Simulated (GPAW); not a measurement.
# How CsSnI3 absorbs and reflects light, part 2 of 2

Aim: the dielectric function of CsSnI3, and the optical constants that follow from it. The cell comes from an older database entry, whose edges can differ from later determinations, mostly by under a per cent.

GPAW 26.7.0; DFT, PBE, plane-wave PAW (GPAW data sets), scalar-relativistic, RPA, optical limit.

So far. Step 2 (Ground state): There is a gap, 0.28 eV on this mesh (points off the mesh can give less), so no carriers' term is needed.

The database entry behind the starting cell lists a temperature of 500 K, so it need not match the best structure at ambient conditions.

## Step 4: Dielectric function, RPA

Local fields let the induced charge screen the field inside the cell, which as a rule lowers ε, most along directions where the density is uneven.

This step: DFT, PBE, plane-wave PAW (GPAW data sets), scalar-relativistic, RPA, optical limit (GPAW 26.7.0).

df.py

```python
from gpaw.response.df import DielectricFunction

df = DielectricFunction('full.gpw', frequencies={'type': 'nonlinear', 'domega0': 0.03, 'omega2': 8},
                        ecut=50,
                        eta=0.1,
                        nbands=97,
                        txt='df.txt')
for direction in ['x']:
    df.get_dielectric_function(xc='RPA', direction=direction, filename=f'df_{direction}.csv')
```

The run is started by

```
OMP_NUM_THREADS=1 python df.py
```

The program printed:

```text
Using integrator: PointIntegrator
NonLinearFrequencyDescriptor(from 0.000 to 46.201 eV, 455 points)
Nonperiodic BCs:  [False False False]
Using integrator: PointIntegrator
NonLinearFrequencyDescriptor(from 0.000 to 46.201 eV, 455 points)
Nonperiodic BCs:  [False False False]

Calculating chi0 body with:
    Ground state adapter containing:
    Number of spins: 1
    Number of kpoints: 64
    Number of irreducible kpoints: 10
    Number of completely occupied states: 22
    Number of partially occupied states: 22

    Linear response parametrization:
    q_c: [0.0, 0.0, 0.0]
    Number of frequency points: 455
    Planewave cutoff: 50.0
    Number of bands: 97
    Number of planewaves: 179
    Broadening (eta): 0.1

Integrating chi0 body.

Symmetries of q_c:
    Direct symmetries (Uq -> q): 48
    Indirect symmetries (TUq -> q): 0
In total 48 allowed symmetries.

10 groups of equivalent kpoints. 84.375% reduction.

Integral kind: spectral function

Calculating chi0 optical extensions with:
    Ground state adapter containing:
    Number of spins: 1
    Number of kpoints: 64
    Number of irreducible kpoints: 10
    Number of completely occupied states: 22
    Number of partially occupied states: 22

    Linear response parametrization:
    Number of frequency points: 455
    Planewave cutoff: 50.0
    Number of bands: 97
    Number of planewaves: 179
    Broadening (eta): 0.1
Integrating chi0 head and wings.

Symmetries of q_c:
    Direct symmetries (Uq -> q): 48
    Indirect symmetries (TUq -> q): 0
In total 48 allowed symmetries.

10 groups of equivalent kpoints. 84.375% reduction.

Integral kind: spectral function wings
```

Wall time 35 s (1 thread of Arm Neoverse V2, shared host); peak memory 0.95 GiB.

This step gave:

```
electronic dielectric constant ε∞, mean over x, y and z (by symmetry where fewer were run) : 77.26
```

The Im ε, E ∥ x has structure finer than the step of the table below, so its rows give means over 1 eV, whole bins alone (the curve runs from 0 to 15.0 eV). Peaks (eV: height): 0.3: 96.0, 1.2: 30.0, 2.1: 20.2.

Sum at mesh points, not converged in k; values under the direct gap are tails of Lorentzian lines. The Im ε, E ∥ x by photon energy; means over each step:

| photon energy (eV) | Im ε, E ∥ x |
| --- | --- |
| 1 | 12.3 |
| 2 | 12.4 |
| 3 | 5.43 |
| 4 | 1.37 |
| 5 | 2.24 |
| 6 | 2.69 |
| 7 | 2.65 |
| 8 | 2.06 |
| 9 | 2.13 |
| 10 | 1.26 |
| 11 | 1.02 |
| 12 | 1.04 |
| 13 | 1.13 |
| 14 | 0.945 |

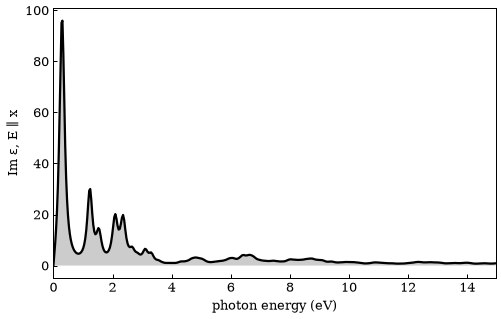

Im ε, E ∥ x against photon energy.

The reflectivity at normal incidence, E ∥ x has structure finer than the step of the table below, so its rows give means over 0.5 eV, whole bins alone (the curve runs from 0 to 15.0 eV). Peaks (eV: height): 0.37: 74.8, 1.28: 58.0, 2.47: 64.1, 3.43: 60.0, 5.03: 20.2, 6.82: 30.9, 9.15: 26.6.

Sum at mesh points, not converged in k. Reflectivity at normal incidence, E ∥ x against photon energy; means over each step:

| photon energy (eV) | reflectivity at normal incidence, E ∥ x (%) |
| --- | --- |
| 0.5 | 59.1 |
| 1.0 | 39.4 |
| 1.5 | 45.5 |
| 2.0 | 39.4 |
| 2.5 | 56.5 |
| 3.0 | 45.3 |
| 3.5 | 55.1 |
| 4.0 | 20.8 |
| 4.5 | 10.7 |
| 5.0 | 18.0 |
| 5.5 | 8.38 |
| 6.0 | 14.0 |
| 6.5 | 22.7 |
| 7.0 | 24.0 |
| 7.5 | 13.2 |
| 8.0 | 13.1 |
| 8.5 | 16.9 |
| 9.0 | 23.8 |
| 9.5 | 19.1 |
| 10.0 | 15.1 |
| 10.5 | 12.4 |
| 11.0 | 10.6 |
| 11.5 | 7.63 |
| 12.0 | 5.23 |
| 12.5 | 9.62 |
| 13.0 | 11.5 |
| 13.5 | 8.22 |
| 14.0 | 9.68 |
| 14.5 | 7.48 |

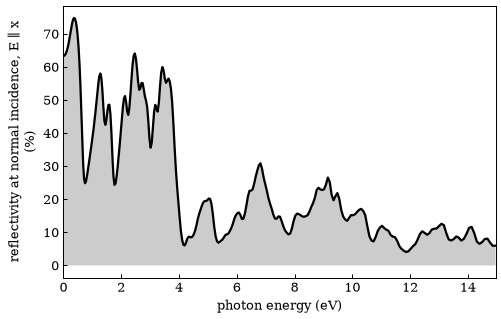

Reflectivity at normal incidence, E ∥ x against photon energy.

The loss function −Im 1/ε at q → 0, E ∥ x has structure finer than the step of the table below, so its rows give means over 0.5 eV, whole bins alone (the curve runs from 0 to 15.0 eV). Peaks (eV: height): 4.02: 0.978, 5.22: 0.596, 9.62: 0.828, 10.52: 1.11, 11.56: 0.952, 13.25: 0.995, 14.22: 1.10.

Sum at mesh points, not converged in k; values under the direct gap are tails of Lorentzian lines. Table of loss function −Im 1/ε at q → 0, E ∥ x by energy loss; means over each step:

| energy loss (eV) | loss function −Im 1/ε at q → 0, E ∥ x |
| --- | --- |
| 0.5 | 0.0582 |
| 1.0 | 0.0341 |
| 1.5 | 0.0853 |
| 2.0 | 0.0630 |
| 2.5 | 0.0743 |
| 3.0 | 0.154 |
| 3.5 | 0.188 |
| 4.0 | 0.713 |
| 4.5 | 0.314 |
| 5.0 | 0.395 |
| 5.5 | 0.341 |
| 6.0 | 0.235 |
| 6.5 | 0.226 |
| 7.0 | 0.436 |
| 7.5 | 0.519 |
| 8.0 | 0.383 |
| 8.5 | 0.376 |
| 9.0 | 0.460 |
| 9.5 | 0.716 |
| 10.0 | 0.729 |
| 10.5 | 0.930 |
| 11.0 | 0.799 |
| 11.5 | 0.894 |
| 12.0 | 0.572 |
| 12.5 | 0.625 |
| 13.0 | 0.807 |
| 13.5 | 0.847 |
| 14.0 | 0.875 |
| 14.5 | 0.914 |

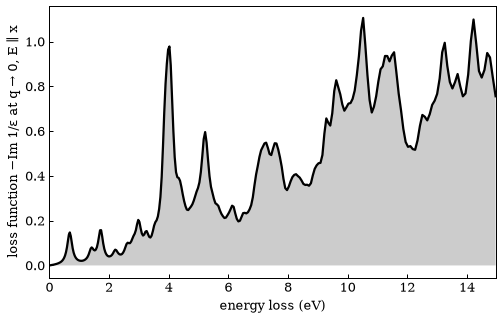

Loss function −Im 1/ε at q → 0, E ∥ x, plotted against energy loss.

The Im ε, E ∥ x has structure finer than the step of the table below, so its rows give means over 1 eV, whole bins alone (the curve runs from 0 to 15.0 eV). Peaks (eV: height): without local fields 0.3: 102, 1.2: 33.5, 2.1: 21.6; with local fields 0.3: 96.0, 1.2: 30.0, 2.1: 20.2.

Sum at mesh points, not converged in k; values under the direct gap are tails of Lorentzian lines. The Im ε, E ∥ x by photon energy; means over each step:

| photon energy (eV) | without local fields | with local fields |
| --- | --- | --- |
| 1 | 13.3 | 12.3 |
| 2 | 12.8 | 12.4 |
| 3 | 5.52 | 5.43 |
| 4 | 1.59 | 1.37 |
| 5 | 2.79 | 2.24 |
| 6 | 4.38 | 2.69 |
| 7 | 3.50 | 2.65 |
| 8 | 3.35 | 2.06 |
| 9 | 2.61 | 2.13 |
| 10 | 1.73 | 1.26 |
| 11 | 1.25 | 1.02 |
| 12 | 1.21 | 1.04 |
| 13 | 1.71 | 1.13 |
| 14 | 1.63 | 0.945 |

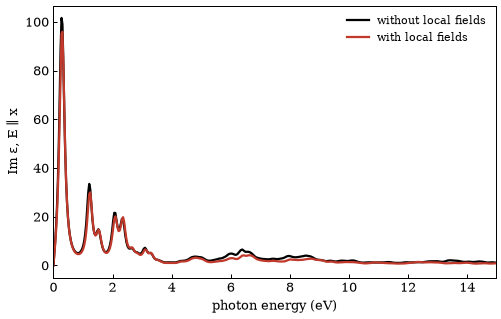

Im ε, E ∥ x, plotted against photon energy.

From ε follow the optical constants at some laser and lamp lines:

| wavelength (nm) | n | k | R (%) | 1/α |
| --- | --- | --- | --- | --- |
| 633 | 3.66 | 1.333 | 37.6 | 38 nm |
| 532 | 3.08 | 3.105 | 53.2 | 14 nm |
| 450 | 1.21 | 2.397 | 54.5 | 15 nm |
| 405 | 1.59 | 1.866 | 37.6 | 17 nm |
| 365 | 0.80 | 2.131 | 58.8 | 14 nm |
| 248 | 1.26 | 1.089 | 19.9 | 18 nm |
| 193 | 1.73 | 1.192 | 22.1 | 13 nm |

Below the direct gap, k and the depth come from the tails of the Lorentzian lines, not from transitions.

Rows near the edge hang on the gap, which this functional as a rule makes too small, and phonon-assisted absorption is left out.

## Step 5: Results

* electronic dielectric constant ε∞, mean over x, y and z (by symmetry where fewer were run) (RPA): 77.3

What this shows: At this level (PBE, RPA) CsSnI3 has ε∞ = 77.3 and n = 2.81 at 1550 nm. On the mesh the gap is 0.28 eV and the least direct gap 0.28 eV. Local fields change the static value along x from 83.09 to 77.26 (-7 %). Excitons and phonon-assisted transitions are missing; PBE gaps are as a rule too small, which pulls the onset down and ε∞ up. Spin-orbit coupling is left out although heavy atoms are present. The gap is small and seen on the mesh alone; bands may touch between the points, and no carriers' term was added. The sum runs over mesh points 0.25 Å⁻¹ apart with no interpolation, so peaks are partly noise of the mesh; over so small a direct gap single mesh points weigh heavily, so ε∞, n and their changes from run to run can be far off.

[Machine, clock and banner lines and Python warnings are left out of the logs.]

[Logs are printed without paths, hosts, clocks, repeated set-up lines and the standing remarks that a program may print on its own settings, such as how far it seeks lower states.]

[Hosts, paths, dates, database ids (printed as entryN), source tags and the programs' standing remarks are cut or masked in the printed files.]
